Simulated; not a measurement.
# Geometry relaxation of C4H7CuN2S

The run: geometry relaxation of C4H7CuN2S. Method and program: RKS r2SCAN-D4/def2-SVP.

The geometry: GFN2-xTB start.

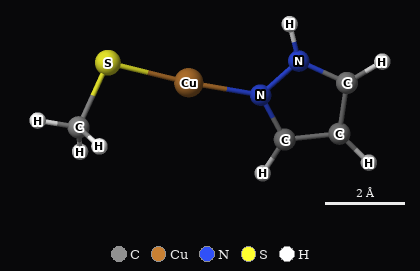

Figure 1. The structure as given in the input (ball-and-stick view, seen at a tilt). Sticks mark near contacts.

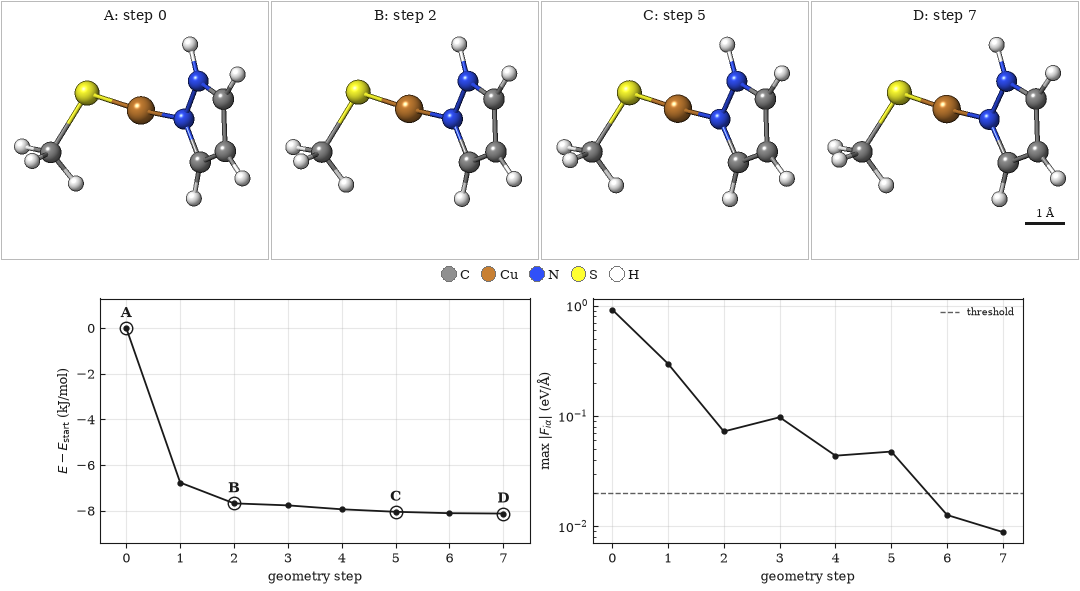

Figure 2. Frames of the relaxation (ball-and-stick view, seen at a tilt) above the curves, on which the letters mark them (the first geometry is step 0 here and step 1 in the log).

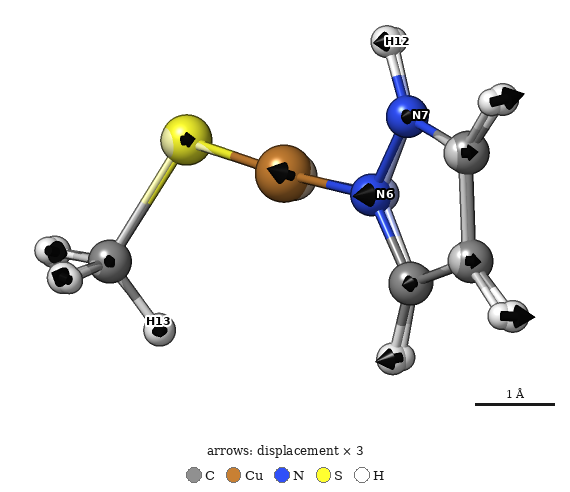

Figure 3. Start (faint) and end (solid) with the displacements as black arrows, magnified 3 times (ball-and-stick view, seen at a tilt). The two geometries are laid on each other by the best rigid fit. The energy falls by 8.12 kJ/mol in 7 geometry steps. The largest force component goes from 0.92 to 0.0089 eV/Å. The largest move after the best rigid fit is that of H11, 0.16 Å. Largest moves by element: H 0.16 Å, N 0.14 Å, Cu 0.13 Å, C 0.07 Å, S 0.06 Å. Among the contacts that change: Cu5–S8 2.168 → 2.123 Å, C1–H9 1.072 → 1.089 Å, C4–H13 1.087 → 1.101 Å, C1–N6 1.330 → 1.343 Å. Among the angles that change: N6–Cu5–S8 173.5° → 176.6°, S8–C4–H13 110.0° → 112.2°, H13–C4–H14 109.9° → 107.8°. (Atoms are counted from 1 in the order of the input.)

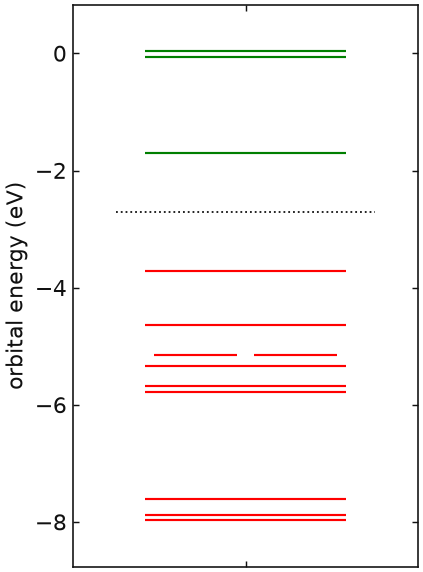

Figure 4. Orbital energies near the frontier; the dotted line parts filled from empty levels, and levels within 0.02 eV of each other stand side by side. Highest filled −3.72 eV, lowest empty −1.69 eV, 2.03 eV apart.

These pictures come from the run below.

## The input
```yaml
crystal:
  periodic: [false, false, false]
  atoms:
    - {symbol: C, position_ang: [-0.805250, -0.401530, 1.544300]}
    - {symbol: C, position_ang: [-0.422220, -0.424120, 2.886290]}
    - {symbol: C, position_ang: [0.946670, -0.560960, 2.870570]}
    - {symbol: C, position_ang: [-0.674280, 1.051830, -3.692650]}
    - {symbol: Cu, position_ang: [0.392470, -0.316180, -1.091390]}
    - {symbol: N, position_ang: [0.263790, -0.516510, 0.760860]}
    - {symbol: N, position_ang: [1.321050, -0.612740, 1.579340]}
    - {symbol: S, position_ang: [0.758880, 0.028270, -3.200630]}
    - {symbol: H, position_ang: [-1.788850, -0.314000, 1.128070]}
    - {symbol: H, position_ang: [-1.062030, -0.349960, 3.739980]}
    - {symbol: H, position_ang: [1.655700, -0.621570, 3.670350]}
    - {symbol: H, position_ang: [2.251680, -0.715420, 1.203930]}
    - {symbol: H, position_ang: [-1.595820, 0.495620, -3.543850]}
    - {symbol: H, position_ang: [-0.551920, 1.288390, -4.745970]}
    - {symbol: H, position_ang: [-0.689870, 1.968880, -3.109220]}
basis:
  gaussian: {orbitals: def2-SVP}
hamiltonian: {xc: r2scan, dispersion: d4}
scf: {lower_state_search: "off"}
output: {orbitals: {seedname: orbitals}}
relax: {f_tol: 0.02, max_steps: 100}
```

Launched with:
```bash
dft run in.yaml --threads 4 --pin off --events-out ev --progress --plain --max-ram 4787MiB
```

## Output
```
Functional definition: r2SCAN
  name "r2SCAN"
  cite "Furness, Kaplan, Ning, Perdew & Sun, J. Phys. Chem. Lett. 11, 8208 (2020) doi:10.1021/acs.jpclett.0c02405"
  cite "Furness, Kaplan, Ning, Perdew & Sun, J. Phys. Chem. Lett. 11, 9248 (2020) doi:10.1021/acs.jpclett.0c03077"
  parent r2scan
  parameter k0 = 0.174
  parameter k1 = 0.065
  parameter a1 = 4.9479
  exchange = r2scan_x(k0 = k0, k1 = k1, a1 = a1)
  correlation = r2scan_c
these checks for a lower state are left out or cut short: stability, starts, cluster_reference, orbital_swaps, neighbouring_geometries, increment
1971 factors; their error is unknown
mean field evaluation 1: about -62687.9340 eV, gradient 6.9e1 eV
mean field evaluation 2: about -62460.3064 eV, gradient 3.9e2 eV
mean field evaluation 4: about -62696.5197 eV, gradient 4.1e1 eV
mean field evaluation 8: about -62698.9841 eV, gradient 3.8e-1 eV
mean field evaluation 16: about -62698.8730 eV, gradient 2.6e-3 eV
mean field -62698.87295561 eV, -2304.1410822963 hartree, gradient 3.7e-6 eV, S^2 0.000000; 0 other end points of the search recorded, 0 dependent functions left out
the calculation of the forces begins
reference -62698.87297561 eV, -2304.1410830311 hartree; 45, 45 occupied and 123, 123 virtual orbitals, 1971 factors
relax step   1: F+E_penalty+E_count = -62698.97592638 eV  Δ(F+E_penalty+E_count) = +0.000e0 eV  max|allowed force component| = 9.183e-1 eV/Å  Δτ_max = 0.0000 Å  (22 SCF iters, accepted)
these checks for a lower state are left out or cut short: stability, starts, cluster_reference, orbital_swaps, neighbouring_geometries, increment
1971 factors; their error is unknown
mean field evaluation 32: about -62698.9430 eV, gradient 1.4e-6 eV
mean field -62698.94298544 eV, -2304.1436558449 hartree, gradient 2.1e-6 eV, S^2 0.000000; 0 other end points of the search recorded, 0 dependent functions left out
the calculation of the forces begins
reference -62698.94300549 eV, -2304.1436565817 hartree; 45, 45 occupied and 123, 123 virtual orbitals, 1971 factors
relax step   2: F+E_penalty+E_count = -62699.04601347 eV  Δ(F+E_penalty+E_count) = -7.009e-2 eV  max|allowed force component| = 2.972e-1 eV/Å  Δτ_max = 0.0323 Å  (23 SCF iters, accepted)
these checks for a lower state are left out or cut short: stability, starts, cluster_reference, orbital_swaps, neighbouring_geometries, increment
1971 factors; their error is unknown
mean field -62698.95233894 eV, -2304.1439995797 hartree, gradient 2.3e-6 eV, S^2 0.000000; 0 other end points of the search recorded, 0 dependent functions left out
the calculation of the forces begins
reference -62698.95235903 eV, -2304.1440003181 hartree; 45, 45 occupied and 123, 123 virtual orbitals, 1971 factors
relax step   3: F+E_penalty+E_count = -62699.05544898 eV  Δ(F+E_penalty+E_count) = -9.436e-3 eV  max|allowed force component| = 7.238e-2 eV/Å  Δτ_max = 0.0308 Å  (22 SCF iters, accepted)
these checks for a lower state are left out or cut short: stability, starts, cluster_reference, orbital_swaps, neighbouring_geometries, increment
1971 factors; their error is unknown
mean field -62698.95327077 eV, -2304.1440338239 hartree, gradient 2.2e-6 eV, S^2 0.000000; 0 other end points of the search recorded, 0 dependent functions left out
the calculation of the forces begins
reference -62698.95329087 eV, -2304.1440345624 hartree; 45, 45 occupied and 123, 123 virtual orbitals, 1971 factors
relax step   4: F+E_penalty+E_count = -62699.05636337 eV  Δ(F+E_penalty+E_count) = -9.144e-4 eV  max|allowed force component| = 9.735e-2 eV/Å  Δτ_max = 0.0326 Å  (22 SCF iters, accepted)
these checks for a lower state are left out or cut short: stability, starts, cluster_reference, orbital_swaps, neighbouring_geometries, increment
1971 factors; their error is unknown
mean field -62698.95507801 eV, -2304.1441002388 hartree, gradient 2.2e-6 eV, S^2 0.000000; 0 other end points of the search recorded, 0 dependent functions left out
the calculation of the forces begins
reference -62698.95509810 eV, -2304.1441009771 hartree; 45, 45 occupied and 123, 123 virtual orbitals, 1971 factors
relax step   5: F+E_penalty+E_count = -62699.05813798 eV  Δ(F+E_penalty+E_count) = -1.775e-3 eV  max|allowed force component| = 4.367e-2 eV/Å  Δτ_max = 0.0251 Å  (22 SCF iters, accepted)
these checks for a lower state are left out or cut short: stability, starts, cluster_reference, orbital_swaps, neighbouring_geometries, increment
1971 factors; their error is unknown
mean field -62698.95628691 eV, -2304.1441446650 hartree, gradient 2.2e-6 eV, S^2 0.000000; 0 other end points of the search recorded, 0 dependent functions left out
the calculation of the forces begins
reference -62698.95630700 eV, -2304.1441454034 hartree; 45, 45 occupied and 123, 123 virtual orbitals, 1971 factors
relax step   6: F+E_penalty+E_count = -62699.05927980 eV  Δ(F+E_penalty+E_count) = -1.142e-3 eV  max|allowed force component| = 4.758e-2 eV/Å  Δτ_max = 0.0499 Å  (21 SCF iters, accepted)
these checks for a lower state are left out or cut short: stability, starts, cluster_reference, orbital_swaps, neighbouring_geometries, increment
1971 factors; their error is unknown
mean field evaluation 64: about -62698.9566 eV, gradient 4.3e-1 eV
mean field -62698.95690034 eV, -2304.1441672083 hartree, gradient 2.3e-6 eV, S^2 0.000000; 0 other end points of the search recorded, 0 dependent functions left out
the calculation of the forces begins
reference -62698.95692045 eV, -2304.1441679470 hartree; 45, 45 occupied and 123, 123 virtual orbitals, 1971 factors
relax step   7: F+E_penalty+E_count = -62699.05990665 eV  Δ(F+E_penalty+E_count) = -6.269e-4 eV  max|allowed force component| = 1.267e-2 eV/Å  Δτ_max = 0.0275 Å  (22 SCF iters, accepted)
these checks for a lower state are left out or cut short: stability, starts, cluster_reference, orbital_swaps, neighbouring_geometries, increment
1971 factors; their error is unknown
mean field -62698.95711686 eV, -2304.1441751651 hartree, gradient 2.3e-6 eV, S^2 0.000000; 0 other end points of the search recorded, 0 dependent functions left out
the calculation of the forces begins
reference -62698.95713697 eV, -2304.1441759041 hartree; 45, 45 occupied and 123, 123 virtual orbitals, 1971 factors
relax step   8: F+E_penalty+E_count = -62699.06007780 eV  Δ(F+E_penalty+E_count) = -1.711e-4 eV  max|allowed force component| = 8.875e-3 eV/Å  Δτ_max = 0.0210 Å  (22 SCF iters, accepted)
Total energy: -62699.06009791 eV, -2304.1479596488 hartree
Atom 0 at    -0.802862    -0.329219     1.555030 Å, force    -0.006219    -0.002304     0.000872 eV/Å
Atom 1 at    -0.438434    -0.486110     2.905212 Å, force    -0.000943     0.003066    -0.001655 eV/Å
Atom 2 at     0.941315    -0.630701     2.891092 Å, force     0.000741    -0.002022    -0.008875 eV/Å
Atom 3 at    -0.668639     1.006571    -3.701374 Å, force    -0.001236    -0.003617    -0.003055 eV/Å
Atom 4 at     0.448417    -0.197503    -1.097871 Å, force    -0.002218    -0.002651     0.000091 eV/Å
Atom 5 at     0.280990    -0.372857     0.763449 Å, force     0.006908     0.000270     0.002438 eV/Å
Atom 6 at     1.325588    -0.556232     1.594399 Å, force     0.002358     0.006504     0.003946 eV/Å
Atom 7 at     0.756750    -0.035514    -3.192258 Å, force    -0.000481     0.002020     0.004245 eV/Å
Atom 8 at    -1.787865    -0.191353     1.111526 Å, force    -0.001825     0.000064     0.003478 eV/Å
Atom 9 at    -1.091325    -0.495607     3.774824 Å, force     0.000310    -0.000090    -0.003230 eV/Å
Atom 10 at     1.666168    -0.779497     3.689115 Å, force    -0.000111    -0.001499    -0.000955 eV/Å
Atom 11 at     2.260877    -0.612379     1.205138 Å, force     0.001716    -0.003417     0.001758 eV/Å
Atom 12 at    -1.634930     0.519117    -3.497583 Å, force     0.000996     0.002132     0.001057 eV/Å
Atom 13 at    -0.596569     1.168123    -4.788436 Å, force     0.002177     0.000173     0.004114 eV/Å
Atom 14 at    -0.659482     1.993161    -3.212283 Å, force    -0.002171     0.001372    -0.004228 eV/Å
Dipole moment:    -0.009221    -0.067416     1.675693 e Å
Checks for a lower state left out: stability, starts, cluster_reference, orbital_swaps, neighbouring_geometries, increment
```

## Trajectory as extended XYZ (Å, eV, eV/Å), 8 frames, from step=1 to step=8
```
15
Properties=species:S:1:pos:R:3:forces:R:3 step=1 energy=-62698.97593
C    -0.8053   -0.4015    1.5443    0.1141  -0.0311   0.3133
C    -0.4222   -0.4241    2.8863   -0.0929   0.0193   0.0318
C     0.9467   -0.5610    2.8706   -0.0192  -0.0067   0.1446
C    -0.6743    1.0518   -3.6926    0.4315  -0.3475   0.3664
Cu    0.3925   -0.3162   -1.0914    0.1725   0.1352  -0.6149
N     0.2638   -0.5165    0.7609    0.2411  -0.0308  -0.9183
N     1.3211   -0.6127    1.5793   -0.0804  -0.0012   0.0519
S     0.7589    0.0283   -3.2006    0.2037  -0.3252   0.5195
H    -1.7889   -0.3140    1.1281   -0.5588   0.0588  -0.3588
H    -1.0620   -0.3500    3.7400   -0.3679   0.0386   0.5944
H     1.6557   -0.6216    3.6704    0.5006  -0.0587   0.4718
H     2.2517   -0.7154    1.2039    0.1973  -0.0009  -0.2108
H    -1.5958    0.4956   -3.5438   -0.4991  -0.0724  -0.0484
H    -0.5519    1.2884   -4.7460   -0.0640   0.1648  -0.4478
H    -0.6899    1.9689   -3.1092   -0.1785   0.4577   0.1053
15
Properties=species:S:1:pos:R:3:forces:R:3 step=2 energy=-62699.04601
C    -0.8054   -0.3958    1.5386   -0.0400   0.0167   0.1771
C    -0.4284   -0.4259    2.8917   -0.0927  -0.0161  -0.0221
C     0.9472   -0.5693    2.8779    0.0192   0.0118   0.1028
C    -0.6694    1.0397   -3.6799    0.1665  -0.1160   0.1040
Cu    0.4186   -0.3026   -1.1047    0.0887   0.0572  -0.2788
N     0.2699   -0.5062    0.7494    0.0385   0.0233  -0.2972
N     1.3222   -0.6092    1.5794    0.0414  -0.0336   0.1079
S     0.7730    0.0110   -3.1927   -0.0156  -0.0821   0.2114
H    -1.7961   -0.2988    1.1074   -0.1123   0.0116  -0.1234
H    -1.0760   -0.3562    3.7572   -0.0698  -0.0005   0.1412
H     1.6676   -0.6436    3.6848    0.1403  -0.0185   0.0765
H     2.2564   -0.7056    1.1995    0.0358   0.0076  -0.0905
H    -1.6167    0.5045   -3.5426   -0.1409  -0.0385  -0.0016
H    -0.5582    1.2748   -4.7449   -0.0229   0.0532  -0.1480
H    -0.7048    1.9832   -3.1212   -0.0364   0.1238   0.0408
15
Properties=species:S:1:pos:R:3:forces:R:3 step=3 energy=-62699.05545
C    -0.8066   -0.3794    1.5358   -0.0140  -0.0334   0.0719
C    -0.4349   -0.4371    2.8931   -0.0063   0.0412  -0.0584
C     0.9456   -0.5751    2.8815   -0.0383  -0.0724   0.0137
C    -0.6663    1.0294   -3.6734   -0.0063   0.0046  -0.0067
Cu    0.4382   -0.2819   -1.1129    0.0148   0.0085  -0.0021
N     0.2732   -0.4820    0.7438   -0.0276   0.0285   0.0151
N     1.3218   -0.6032    1.5803    0.0453   0.0258   0.0619
S     0.7776   -0.0002   -3.1876   -0.0234   0.0015  -0.0362
H    -1.7966   -0.2741    1.0935    0.0229  -0.0012  -0.0166
H    -1.0855   -0.3849    3.7634    0.0162   0.0053  -0.0069
H     1.6722   -0.6645    3.6874    0.0069  -0.0050  -0.0276
H     2.2567   -0.6940    1.1961   -0.0185   0.0192  -0.0233
H    -1.6235    0.5058   -3.5191    0.0207   0.0066  -0.0001
H    -0.5748    1.2519   -4.7488    0.0023  -0.0084   0.0228
H    -0.6970    1.9892   -3.1330    0.0050  -0.0208  -0.0073
15
Properties=species:S:1:pos:R:3:forces:R:3 step=4 energy=-62699.05636
C    -0.8070   -0.3749    1.5371    0.0107   0.0696   0.0142
C    -0.4365   -0.4378    2.8943   -0.0002  -0.0973  -0.0299
C     0.9430   -0.5926    2.8837   -0.0157   0.0789  -0.0156
C    -0.6667    1.0237   -3.6748   -0.0252   0.0221  -0.0213
Cu    0.4454   -0.2644   -1.1131    0.0013  -0.0068   0.0353
N     0.2752   -0.4625    0.7451   -0.0255   0.0182   0.0584
N     1.3228   -0.5916    1.5829    0.0157  -0.0516   0.0329
S     0.7761   -0.0074   -3.1911   -0.0156   0.0053  -0.0420
H    -1.7953   -0.2657    1.0908    0.0328   0.0025   0.0086
H    -1.0871   -0.3901    3.7654    0.0192  -0.0170  -0.0260
H     1.6704   -0.6971    3.6878   -0.0186   0.0110  -0.0319
H     2.2580   -0.6719    1.1966   -0.0208  -0.0017  -0.0037
H    -1.6257    0.5057   -3.5107    0.0323   0.0084  -0.0003
H    -0.5819    1.2384   -4.7527    0.0025  -0.0109   0.0333
H    -0.6907    1.9882   -3.1415    0.0071  -0.0306  -0.0120
15
Properties=species:S:1:pos:R:3:forces:R:3 step=5 energy=-62699.05814
C    -0.8058   -0.3631    1.5398    0.0104   0.0082  -0.0050
C    -0.4379   -0.4500    2.8958    0.0068  -0.0271  -0.0103
C     0.9421   -0.5979    2.8857   -0.0107   0.0177  -0.0206
C    -0.6677    1.0196   -3.6790   -0.0137   0.0162  -0.0143
Cu    0.4491   -0.2481   -1.1105   -0.0023  -0.0176   0.0178
N     0.2769   -0.4452    0.7483   -0.0084   0.0400   0.0437
N     1.3234   -0.5857    1.5856    0.0022  -0.0200   0.0158
S     0.7716   -0.0152   -3.1946   -0.0063   0.0012  -0.0107
H    -1.7925   -0.2473    1.0925    0.0177   0.0014   0.0098
H    -1.0892   -0.4150    3.7666    0.0117  -0.0071  -0.0179
H     1.6693   -0.7096    3.6884   -0.0155   0.0030  -0.0165
H     2.2584   -0.6628    1.1984   -0.0107   0.0018   0.0008
H    -1.6278    0.5075   -3.5062    0.0169   0.0043  -0.0004
H    -0.5864    1.2255   -4.7584   -0.0007  -0.0052   0.0169
H    -0.6835    1.9873   -3.1525    0.0027  -0.0167  -0.0089
15
Properties=species:S:1:pos:R:3:forces:R:3 step=6 energy=-62699.05928
C    -0.8029   -0.3434    1.5466    0.0085   0.0155   0.0066
C    -0.4388   -0.4725    2.8997    0.0012   0.0031  -0.0019
C     0.9414   -0.6140    2.8892   -0.0035  -0.0040   0.0096
C    -0.6695    1.0132   -3.6901   -0.0024   0.0018   0.0067
Cu    0.4509   -0.2401   -1.1058   -0.0177   0.0476   0.0024
N     0.2822   -0.3987    0.7572   -0.0023  -0.0298  -0.0231
N     1.3265   -0.5634    1.5920    0.0008   0.0003   0.0010
S     0.7550   -0.0375   -3.1973    0.0089  -0.0175  -0.0012
H    -1.7880   -0.2132    1.1007    0.0021  -0.0065  -0.0012
H    -1.0921   -0.4648    3.7689   -0.0010  -0.0035   0.0005
H     1.6661   -0.7457    3.6903    0.0005  -0.0009   0.0024
H     2.2620   -0.6290    1.2047    0.0016   0.0024  -0.0006
H    -1.6360    0.5178   -3.5075    0.0005  -0.0007  -0.0006
H    -0.5876    1.2036   -4.7715   -0.0018  -0.0049  -0.0058
H    -0.6692    1.9877   -3.1771    0.0046  -0.0026   0.0052
15
Properties=species:S:1:pos:R:3:forces:R:3 step=7 energy=-62699.05991
C    -0.8038   -0.3360    1.5506   -0.0127   0.0004   0.0018
C    -0.4385   -0.4785    2.9020   -0.0004   0.0027   0.0024
C     0.9413   -0.6228    2.8886   -0.0045   0.0008  -0.0056
C    -0.6676    1.0088   -3.6938   -0.0017  -0.0049  -0.0066
Cu    0.4469   -0.2131   -1.1025    0.0064   0.0012   0.0089
N     0.2795   -0.3876    0.7589    0.0060   0.0043  -0.0042
N     1.3247   -0.5615    1.5911    0.0078   0.0007   0.0028
S     0.7609   -0.0335   -3.1942   -0.0030  -0.0039   0.0010
H    -1.7891   -0.2018    1.1065   -0.0003  -0.0027   0.0033
H    -1.0909   -0.4782    3.7720   -0.0003  -0.0022  -0.0016
H     1.6667   -0.7628    3.6878    0.0012  -0.0021  -0.0003
H     2.2599   -0.6211    1.2022    0.0022  -0.0035  -0.0013
H    -1.6325    0.5151   -3.4986   -0.0006  -0.0003   0.0029
H    -0.5940    1.1842   -4.7785    0.0035   0.0022   0.0009
H    -0.6635    1.9889   -3.1921   -0.0036   0.0073  -0.0044
15
Properties=species:S:1:pos:R:3:forces:R:3 step=8 energy=-62699.06008
C    -0.8029   -0.3292    1.5550   -0.0062  -0.0023   0.0009
C    -0.4384   -0.4861    2.9052   -0.0009   0.0031  -0.0017
C     0.9413   -0.6307    2.8911    0.0007  -0.0020  -0.0089
C    -0.6686    1.0066   -3.7014   -0.0012  -0.0036  -0.0031
Cu    0.4484   -0.1975   -1.0979   -0.0022  -0.0027   0.0001
N     0.2810   -0.3729    0.7634    0.0069   0.0003   0.0024
N     1.3256   -0.5562    1.5944    0.0024   0.0065   0.0039
S     0.7568   -0.0355   -3.1923   -0.0005   0.0020   0.0042
H    -1.7879   -0.1914    1.1115   -0.0018   0.0001   0.0035
H    -1.0913   -0.4956    3.7748    0.0003  -0.0001  -0.0032
H     1.6662   -0.7795    3.6891   -0.0001  -0.0015  -0.0010
H     2.2609   -0.6124    1.2051    0.0017  -0.0034   0.0018
H    -1.6349    0.5191   -3.4976    0.0010   0.0021   0.0011
H    -0.5966    1.1681   -4.7884    0.0022   0.0002   0.0041
H    -0.6595    1.9932   -3.2123   -0.0022   0.0014  -0.0042
```

## Summary

| quantity | value |
| --- | --- |
| outcome | converged |
| total energy | −62699.0601 eV |
| mean-field energy | −62698.9571 eV |
| dispersion energy | −0.1030 eV |
| HOMO | −3.72 eV |
| LUMO | −1.69 eV |
| largest force (length of the vector) at the end | 0.009 eV/Å |
| dipole moment | 8.06 D |
| hardware | 4 threads of Arm Neoverse V2, 23 GiB of memory available, shared host |
| wall time | 27 s (CPU time 96 s) |
| peak memory | 0.28 GiB |
